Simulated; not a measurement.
## Geometry relaxation, with input and output: CH₈AlAsO

- system: CH₈AlAsO
- method: RKS PBE0-D4/def2-SVP

The input holds or restrains some coordinates. Forces given for the steps count only the free coordinates. Figures and captions count atoms from 1; the log counts them from 0 in places.

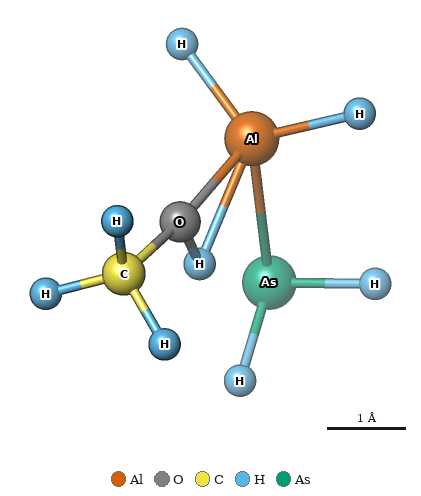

The starting structure (ball-and-stick view, seen at a tilt). Sticks mark near contacts.

**Summary**

```tsv
quantity	value
outcome	converged under the restraints of the input
total energy	−70626.4470 eV
mean-field energy	−70626.2346 eV
dispersion energy	−0.2124 eV
SCF solution under orbital rotations	stable
largest force (length of the vector) at the end, held atoms and coordinates included	2.783 eV/Å
dipole moment	4.09 D
hardware	8 threads of Arm Neoverse V2, 23 GiB of memory available, shared host
wall time	19 s (CPU time 2 min)
peak memory	0.31 GiB
```

**Input file**
```yaml
crystal:
  periodic: [false, false, false]
  atoms:
    - {symbol: Al, position_ang: [-0.756200, 1.006900, 0.838000]}
    - {symbol: O, position_ang: [-0.198800, -0.598900, 0.254500]}
    - {symbol: C, position_ang: [0.166600, -1.941600, -0.008200]}
    - {symbol: H, position_ang: [-2.306400, 0.973800, 1.038200]}
    - {symbol: H, position_ang: [0.117200, 1.406900, 2.079400]}
    - {symbol: H, position_ang: [-0.005100, 0.217400, -0.528600]}
    - {symbol: As, position_ang: [0.064000, 2.182300, -1.281700]}
    - {symbol: H, position_ang: [-0.403600, -2.329900, -0.854400]}
    - {symbol: H, position_ang: [-0.059200, -2.531700, 0.879300]}
    - {symbol: H, position_ang: [1.235200, -2.008100, -0.223300]}
    - {symbol: H, position_ang: [0.984400, 1.125700, -1.911700]}
    - {symbol: H, position_ang: [1.161800, 2.497100, -0.281400]}
basis:
  gaussian: {orbitals: def2-SVP}
hamiltonian: {xc: pbe0, dispersion: d4}
relax: {f_tol: 0.04, max_steps: 150, escape_saddle: false, constraints: [{distance: [0, 6]}, {distance: [1, 5]}, {distance: [0, 1]}, {distance: [5, 6]}]}
```

Launch command:
```bash
dft run in.yaml --threads 8 --pin off --events-out ev --progress --plain --max-ram 19148MiB
```

**The program's output**
```
Functional definition: PBE0
  name "PBE0"
  cite "Adamo & Barone, J. Chem. Phys. 110, 6158 (1999) doi:10.1063/1.478522"
  cite "Perdew, Burke & Ernzerhof, Phys. Rev. Lett. 77, 3865 (1996) doi:10.1103/PhysRevLett.77.3865"
  parent pbe
  parameter a = 0.25
  parameter kappa = 0.804
  parameter beta = 0.06672455060314922
  exchange = (1 - a)*pbe_x(kappa = kappa, mu = beta*pi^2/3) + a*exact_x
  correlation = pbe_c(beta = beta)
1250 factors; integrals over basis functions are off by at most 4.6e-4 eV
mean field evaluation 1: about -70622.5641 eV, gradient 3.8e1 eV
mean field evaluation 2: about -70619.7391 eV, gradient 5.5e1 eV
mean field evaluation 4: about -70625.6415 eV, gradient 2.3e0 eV
mean field evaluation 8: about -70625.6717 eV, gradient 5.8e-2 eV
mean field evaluation 16: about -70625.6717 eV, gradient 9.4e-6 eV
mean field -70625.67166635 eV, -2595.4455619387 hartree, gradient 9.4e-6 eV, S^2 0.000000; 0 other end points of the search recorded, 0 dependent functions left out
the calculation of the forces begins
reference -70625.67169802 eV, -2595.4455631026 hartree; 34, 34 occupied and 84, 84 virtual orbitals, 1250 factors
relax step   1: F+E_penalty+E_count = -70625.87518556 eV  Δ(F+E_penalty+E_count) = +0.000e0 eV  max|allowed force component| = 1.211e0 eV/Å  Δτ_max = 0.0000 Å  (26 SCF iters, accepted)
  distance Al 0 - As 6 held at 2.558793 Å   reaction = -7.3490e-1 eV/Å
  distance O 1 - H 5 held at 1.147655 Å   reaction = +1.6623e0 eV/Å
  distance Al 0 - O 1 held at 1.797153 Å   reaction = -1.4330e0 eV/Å
  distance H 5 - As 6 held at 2.105414 Å   reaction = +2.2952e-1 eV/Å
these checks for a lower state are left out or cut short: starts, cluster_reference, orbital_swaps, neighbouring_geometries, increment
1250 factors; integrals over basis functions are off by at most 5.6e-4 eV
mean field -70625.90136845 eV, -2595.4540033351 hartree, gradient 2.1e-5 eV, S^2 0.000000; 0 other end points of the search recorded, 0 dependent functions left out
[... from here on the field's lines of each further geometry are left out, up to the last ...]
relax step   2: F+E_penalty+E_count = -70626.10561455 eV  Δ(F+E_penalty+E_count) = -2.304e-1 eV  max|allowed force component| = 5.756e-1 eV/Å  Δτ_max = 0.1915 Å  (28 SCF iters, accepted)
relax step   3: F+E_penalty+E_count = -70626.21773962 eV  Δ(F+E_penalty+E_count) = -1.121e-1 eV  max|allowed force component| = 4.234e-1 eV/Å  Δτ_max = 0.1911 Å  (27 SCF iters, accepted)
relax step   4: F+E_penalty+E_count = -70626.29976814 eV  Δ(F+E_penalty+E_count) = -8.203e-2 eV  max|allowed force component| = 3.997e-1 eV/Å  Δτ_max = 0.1404 Å  (27 SCF iters, accepted)
relax step   5: F+E_penalty+E_count = -70626.35143426 eV  Δ(F+E_penalty+E_count) = -5.167e-2 eV  max|allowed force component| = 3.904e-1 eV/Å  Δτ_max = 0.1132 Å  (28 SCF iters, accepted)
relax step   6: F+E_penalty+E_count = -70626.37981212 eV  Δ(F+E_penalty+E_count) = -2.838e-2 eV  max|allowed force component| = 6.438e-1 eV/Å  Δτ_max = 0.2000 Å  (27 SCF iters, accepted)
relax step   7: F+E_penalty+E_count = -70626.40528351 eV  Δ(F+E_penalty+E_count) = -2.547e-2 eV  max|allowed force component| = 1.527e-1 eV/Å  Δτ_max = 0.1007 Å  (28 SCF iters, accepted)
relax step   8: F+E_penalty+E_count = -70626.42302942 eV  Δ(F+E_penalty+E_count) = -1.775e-2 eV  max|allowed force component| = 2.352e-1 eV/Å  Δτ_max = 0.1566 Å  (27 SCF iters, accepted)
relax step   9: F+E_penalty+E_count = -70626.41008346 eV  Δ(F+E_penalty+E_count) = +1.295e-2 eV  max|allowed force component| = 6.462e-1 eV/Å  Δτ_max = 0.1568 Å  (27 SCF iters, rejected (line search))
relax step  10: F+E_penalty+E_count = -70626.43276493 eV  Δ(F+E_penalty+E_count) = -9.736e-3 eV  max|allowed force component| = 1.986e-1 eV/Å  Δτ_max = 0.0784 Å  (25 SCF iters, accepted)
relax step  11: F+E_penalty+E_count = -70626.43838619 eV  Δ(F+E_penalty+E_count) = -5.621e-3 eV  max|allowed force component| = 1.344e-1 eV/Å  Δτ_max = 0.0973 Å  (28 SCF iters, accepted)
relax step  12: F+E_penalty+E_count = -70626.43515070 eV  Δ(F+E_penalty+E_count) = +3.235e-3 eV  max|allowed force component| = 2.158e-1 eV/Å  Δτ_max = 0.1040 Å  (25 SCF iters, rejected (line search))
relax step  13: F+E_penalty+E_count = -70626.44328525 eV  Δ(F+E_penalty+E_count) = -4.899e-3 eV  max|allowed force component| = 5.510e-2 eV/Å  Δτ_max = 0.0520 Å  (25 SCF iters, accepted)
relax step  14: F+E_penalty+E_count = -70626.44573722 eV  Δ(F+E_penalty+E_count) = -2.452e-3 eV  max|allowed force component| = 3.519e-2 eV/Å  Δτ_max = 0.0750 Å  (24 SCF iters, accepted)
relax step  15: F+E_penalty+E_count = -70626.44543914 eV  Δ(F+E_penalty+E_count) = +2.981e-4 eV  max|allowed force component| = 9.988e-2 eV/Å  Δτ_max = 0.0959 Å  (25 SCF iters, rejected (line search))
the calculation of the forces begins
reference -70626.23460733 eV, -2595.4662496382 hartree; 34, 34 occupied and 84, 84 virtual orbitals, 1251 factors
relax step  16: F+E_penalty+E_count = -70626.44693819 eV  Δ(F+E_penalty+E_count) = -1.201e-3 eV  max|allowed force component| = 2.882e-2 eV/Å  Δτ_max = 0.0468 Å  (24 SCF iters, accepted)
```

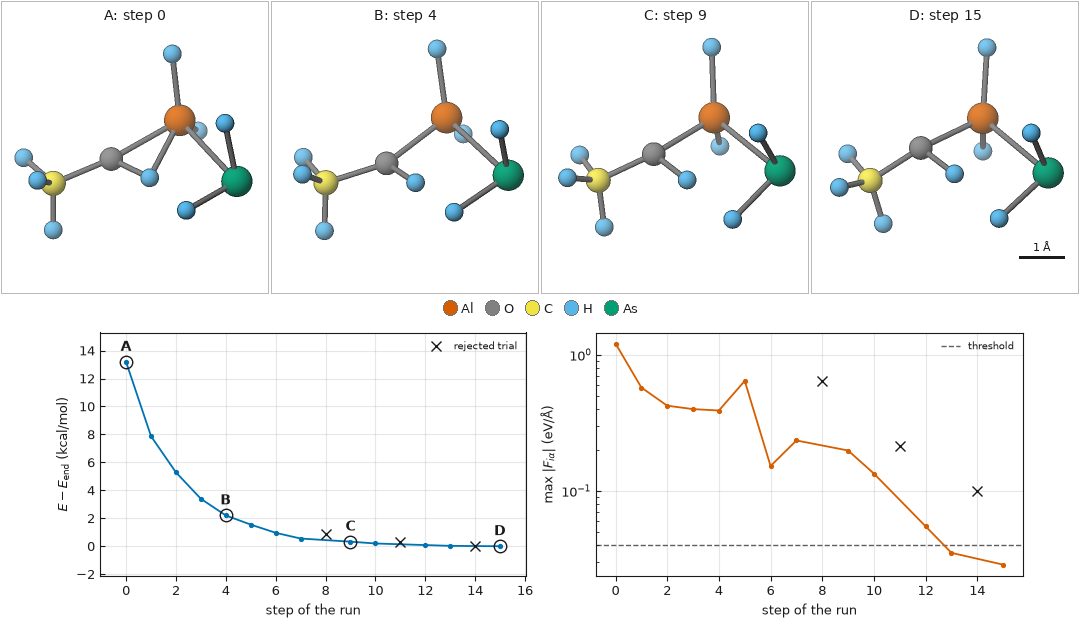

Frames of the restrained relaxation (ball-and-stick view, seen at a tilt) above the curves, on which the letters mark them (the first geometry is step 0 here and step 1 in the log).

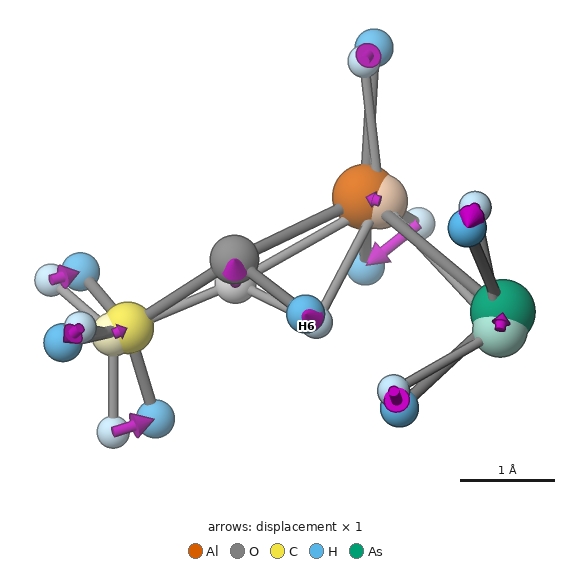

Start (faint) and end (solid) with the displacements as pink arrows, at true length (ball-and-stick view, seen at a tilt). The two geometries are laid on each other by the best rigid fit. The atom that moves furthest after the best rigid fit is H4 (0.73 Å). By element the largest moves are H 0.73 Å, O 0.60 Å, As 0.21 Å, C 0.17 Å, Al 0.17 Å. Distances before and after: Al1–H6 1.748 → 2.094 Å, Al1–H4 1.563 → 1.600 Å, Al1–H5 1.570 → 1.592 Å, As7–H11 1.536 → 1.551 Å. Among the angles that change: Al1–O2–C3 170.9° → 130.4°, Al1–O2–H6 68.8° → 87.7°, Al1–As7–H12 77.4° → 95.2°. Over 15 geometry steps the energy falls by 13.2 kcal/mol. The largest force component goes from 1.2 to 0.029 eV/Å. The line search rejected the trial steps at points 8, 11, 14 (counted from 0) and went back. (Atoms are counted from 1 in the order of the input.)

```
  distance Al 0 - As 6 held at 2.558793 Å   reaction = +4.5972e-2 eV/Å
  distance O 1 - H 5 held at 1.147655 Å   reaction = +2.1541e0 eV/Å
  distance Al 0 - O 1 held at 1.797153 Å   reaction = -1.8436e0 eV/Å
  distance H 5 - As 6 held at 2.105414 Å   reaction = -4.2158e-1 eV/Å
1251 factors; integrals over basis functions are off by at most 1.2e-3 eV
mean field -70626.23457624 eV, -2595.4662484956 hartree, gradient 7.6e-5 eV, S^2 0.000000; 1 other end points of the search recorded, 0 dependent functions left out
the calculation of the forces begins
reference -70626.23460733 eV, -2595.4662496382 hartree; 34, 34 occupied and 84, 84 virtual orbitals, 1251 factors
Total energy: -70626.44696928 eV, -2595.4740537957 hartree
Atom 0 at    -0.716373     0.868824     0.935408 Å, force    -1.094655     1.337913     0.615887 eV/Å
Atom 1 at     0.374359    -0.406646     0.292572 Å, force     1.433329    -0.058723    -2.384556 eV/Å
Atom 2 at     0.129255    -1.780879     0.027734 Å, force     0.006061    -0.023679    -0.015247 eV/Å
Atom 3 at    -2.209344     0.318229     0.770980 Å, force    -0.000291     0.003029     0.001366 eV/Å
Atom 4 at    -0.203615     1.463178     2.319921 Å, force    -0.004100     0.000187     0.005445 eV/Å
Atom 5 at     0.545770     0.264785    -0.622256 Å, force    -0.207683    -1.649445     1.819554 eV/Å
Atom 6 at     0.012489     2.246113    -1.094187 Å, force    -0.123974     0.370576    -0.074785 eV/Å
Atom 7 at    -0.629554    -1.903924    -0.761715 Å, force     0.013964     0.000655     0.026541 eV/Å
Atom 8 at    -0.242026    -2.243819     0.952812 Å, force     0.009555     0.003172    -0.014391 eV/Å
Atom 9 at     1.067064    -2.271682    -0.270355 Å, force    -0.028817     0.015376     0.005943 eV/Å
Atom 10 at     0.422635     1.005923    -1.930742 Å, force    -0.002935     0.001617     0.002895 eV/Å
Atom 11 at     1.449240     2.439797    -0.620072 Å, force    -0.000453    -0.000677     0.011346 eV/Å
Dipole moment:     0.291433    -0.767059    -0.228693 e Å
```

**Trajectory as extended XYZ (Å, eV, eV/Å), 9 of the 16 frames kept, from step=1 to step=16**
```
12
Properties=species:S:1:pos:R:3:forces:R:3 step=1 energy=-70625.87519
Al   -0.7562    1.0069    0.8380   -0.9742   0.9450   1.7288
O    -0.1988   -0.5989    0.2545    0.6370   0.2376  -1.6656
C     0.1666   -1.9416   -0.0082   -0.1269   0.6005   0.0156
H    -2.3064    0.9738    1.0382   -0.4683   0.1138  -0.1209
H     0.1172    1.4069    2.0794    0.2646   0.2597   0.1895
H    -0.0051    0.2174   -0.5286    0.5029  -1.9359  -0.1587
As    0.0640    2.1823   -1.2817    0.0030  -0.1403   0.0074
H    -0.4036   -2.3299   -0.8544   -0.1611  -0.1231  -0.2134
H    -0.0592   -2.5317    0.8793   -0.0710  -0.1402   0.2643
H     1.2352   -2.0081   -0.2233    0.2791  -0.0237  -0.0339
H     0.9844    1.1257   -1.9117   -0.1352  -0.0387   0.0004
H     1.1618    2.4971   -0.2814    0.2501   0.2455  -0.0136
12
Properties=species:S:1:pos:R:3:forces:R:3 step=3 energy=-70626.21774
Al   -0.7759    0.9450    0.9291   -0.8330   1.4394   0.8174
O    -0.1643   -0.5737    0.1880    1.5313   0.0229  -2.3235
C     0.1580   -1.9394   -0.0220   -0.0870   0.0075   0.2546
H    -2.3765    0.9845    0.9749    0.1096  -0.1295   0.1187
H     0.1381    1.4553    2.1429   -0.1288  -0.1687   0.0068
H     0.2340    0.1611   -0.5984   -0.6200  -1.5340   1.2723
As    0.0078    2.1736   -1.1742    0.2779   0.6316   0.2911
H    -0.3857   -2.3257   -0.9019    0.0796   0.0379   0.1160
H    -0.1436   -2.5124    0.8721    0.0432   0.1053  -0.1514
H     1.2475   -2.0504   -0.1706   -0.1880  -0.0026   0.0318
H     0.7961    1.0538   -1.8556    0.0970  -0.2584  -0.0920
H     1.2643    2.6282   -0.3842   -0.2818  -0.1513  -0.3419
12
Properties=species:S:1:pos:R:3:forces:R:3 step=5 energy=-70626.35143
Al   -0.7759    0.9439    0.9291   -0.6459   1.2288   0.8697
O    -0.0751   -0.4701    0.0693    1.7476  -0.6707  -2.3745
C     0.1545   -1.8831   -0.0065   -0.0210   0.2477   0.2507
H    -2.3658    0.8300    1.0283    0.0085  -0.0473  -0.0493
H     0.0455    1.2970    2.2575   -0.0016  -0.0287  -0.0503
H     0.3729    0.1953   -0.7515   -0.9037  -1.6445   1.6612
As    0.0143    2.2343   -1.1343   -0.0075   0.7362   0.0589
H    -0.3400   -2.2908   -0.9073    0.0880   0.0434   0.1824
H    -0.2721   -2.3661    0.8989    0.1444   0.2509  -0.3448
H     1.2462   -2.0877   -0.0477   -0.3904   0.0785   0.0369
H     0.6225    0.9733   -1.8018    0.1224  -0.0673  -0.1511
H     1.3729    2.6240   -0.5340   -0.1407  -0.1269  -0.0900
12
Properties=species:S:1:pos:R:3:forces:R:3 step=7 energy=-70626.40528
Al   -0.7482    0.9155    0.9266   -0.7325   1.1246   0.8174
O     0.0518   -0.4453    0.0675    1.2941   0.3371  -2.2104
C     0.1667   -1.8488    0.0261   -0.0440  -0.1527  -0.0373
H    -2.3270    0.6709    0.9299   -0.0059   0.0144  -0.0214
H    -0.0037    1.2546    2.2967    0.0061   0.0300  -0.0060
H     0.3544    0.2509   -0.7933   -0.4408  -1.8276   1.5542
As    0.0356    2.3139   -1.0679   -0.1195   0.4612  -0.0362
H    -0.3362   -2.2547   -0.8645   -0.0086  -0.0009   0.0005
H    -0.3216   -2.2547    0.9236    0.0063  -0.0063  -0.0149
H     1.2227   -2.1574    0.0258    0.0123   0.0511   0.0001
H     0.4406    1.0638   -1.9035    0.0243   0.0289  -0.0507
H     1.4647    2.4913   -0.5669    0.0082  -0.0597   0.0045
12
Properties=species:S:1:pos:R:3:forces:R:3 step=9 energy=-70626.41008 accepted=F
Al   -0.7266    0.8972    0.9385   -1.0964   1.3219   0.8010
O     0.3169   -0.3745    0.2150    1.1232  -0.9429  -2.7253
C     0.1751   -1.8060    0.0318    0.0485   0.6462  -0.1937
H    -2.2662    0.4234    0.8084    0.2049   0.0391  -0.0088
H    -0.1621    1.4191    2.3485   -0.0547  -0.0653  -0.1407
H     0.4299    0.2700   -0.7279   -0.0682  -1.6435   1.9825
As    0.0533    2.3175   -1.0419   -0.0731   0.3998  -0.0179
H    -0.4575   -2.0243   -0.8545    0.2084   0.0920   0.2888
H    -0.3101   -2.2108    0.9276   -0.0306  -0.0107   0.0576
H     1.1741   -2.2637   -0.0838   -0.1979   0.1467  -0.0098
H     0.2528    1.0788   -1.9593    0.0315   0.0076   0.0148
H     1.5203    2.2731   -0.6023   -0.0956   0.0091  -0.0485
12
Properties=species:S:1:pos:R:3:forces:R:3 step=10 energy=-70626.43277
Al   -0.7305    0.8986    0.9383   -0.9444   1.2150   0.6736
O     0.2474   -0.4043    0.1794    1.2987  -0.0893  -2.3886
C     0.1607   -1.8162    0.0304    0.0150   0.1986  -0.0656
H    -2.2756    0.4816    0.8397    0.0508   0.0118   0.0022
H    -0.1042    1.3693    2.3275   -0.0201   0.0126  -0.0135
H     0.4392    0.2642   -0.7335   -0.2875  -1.7361   1.8064
As    0.0284    2.3029   -1.0615   -0.1095   0.4482  -0.0246
H    -0.4481   -2.0789   -0.8481    0.0009  -0.0101   0.0179
H    -0.3166   -2.2247    0.9307   -0.0021  -0.0101   0.0216
H     1.1713   -2.2362   -0.0701   -0.0138  -0.0298  -0.0102
H     0.3501    1.0641   -1.9411    0.0060  -0.0190  -0.0115
H     1.4778    2.3794   -0.5916    0.0061   0.0082  -0.0077
12
Properties=species:S:1:pos:R:3:forces:R:3 step=12 energy=-70626.43515 accepted=F
Al   -0.7159    0.8900    0.9330   -1.1166   1.1785   0.7856
O     0.3530   -0.3922    0.2674    1.4161  -0.3129  -2.5404
C     0.1373   -1.7852    0.0294    0.0591   0.0857  -0.1540
H    -2.2139    0.3237    0.8163    0.0420   0.0784  -0.0614
H    -0.1978    1.4212    2.3485    0.0067   0.0443  -0.0968
H     0.5231    0.2764   -0.6497   -0.2123  -1.7282   1.8597
As    0.0197    2.2726   -1.0906   -0.0827   0.3670  -0.0789
H    -0.5642   -1.9435   -0.8147    0.1659   0.0701   0.2114
H    -0.2998   -2.2187    0.9402    0.0102   0.0210  -0.0238
H     1.1023   -2.2840   -0.1818   -0.2158   0.1640   0.0370
H     0.3826    1.0347   -1.9543   -0.0409   0.0086   0.0315
H     1.4735    2.4049   -0.6434   -0.0317   0.0235   0.0300
12
Properties=species:S:1:pos:R:3:forces:R:3 step=14 energy=-70626.44574
Al   -0.7167    0.8741    0.9353   -1.0735   1.3268   0.6502
O     0.3612   -0.4049    0.2779    1.4057   0.0043  -2.3624
C     0.1353   -1.7839    0.0271    0.0197   0.0131  -0.0352
H    -2.2167    0.3408    0.7855   -0.0078  -0.0040  -0.0169
H    -0.1945    1.4475    2.3248    0.0085   0.0103   0.0091
H     0.5309    0.2662   -0.6375   -0.2039  -1.6714   1.8138
As    0.0151    2.2568   -1.0895   -0.1469   0.3661  -0.0645
H    -0.5936   -1.9213   -0.7861   -0.0179  -0.0240   0.0071
H    -0.2633   -2.2367    0.9451    0.0030  -0.0063   0.0011
H     1.0865   -2.2681   -0.2335   -0.0095  -0.0208  -0.0003
H     0.3985    1.0069   -1.9244    0.0048   0.0007  -0.0223
H     1.4572    2.4225   -0.6245    0.0179   0.0053   0.0202
12
Properties=species:S:1:pos:R:3:forces:R:3 step=16 energy=-70626.44694
Al   -0.7164    0.8688    0.9354   -1.0947   1.3379   0.6159
O     0.3744   -0.4066    0.2926    1.4333  -0.0587  -2.3846
C     0.1293   -1.7809    0.0277    0.0061  -0.0237  -0.0152
H    -2.2093    0.3182    0.7710   -0.0003   0.0030   0.0014
H    -0.2036    1.4632    2.3199   -0.0041   0.0002   0.0054
H     0.5458    0.2648   -0.6223   -0.2077  -1.6494   1.8196
As    0.0125    2.2461   -1.0942   -0.1240   0.3706  -0.0748
H    -0.6296   -1.9039   -0.7617    0.0140   0.0007   0.0265
H    -0.2420   -2.2438    0.9528    0.0096   0.0032  -0.0144
H     1.0671   -2.2717   -0.2704   -0.0288   0.0154   0.0059
H     0.4226    1.0059   -1.9307   -0.0029   0.0016   0.0029
H     1.4492    2.4398   -0.6201   -0.0005  -0.0007   0.0113
```

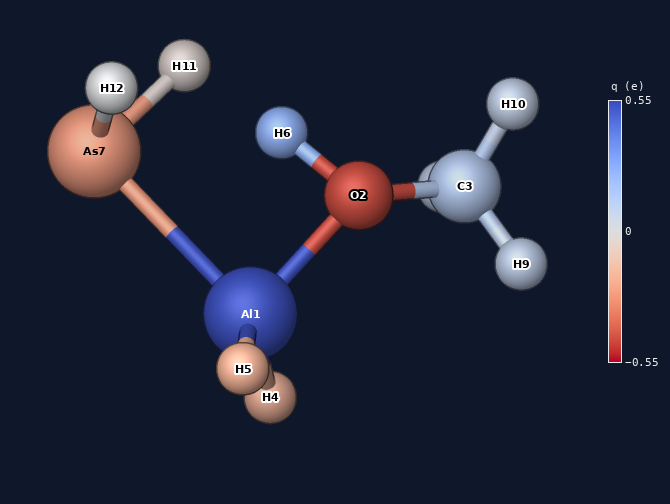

Mulliken charges, as the colour of each atom (ball-and-stick view, seen at a tilt; atoms are numbered from 1 in the order of the input). By element: Al +0.53, O −0.45, C +0.12, H −0.19 to +0.24 and As −0.26 e.
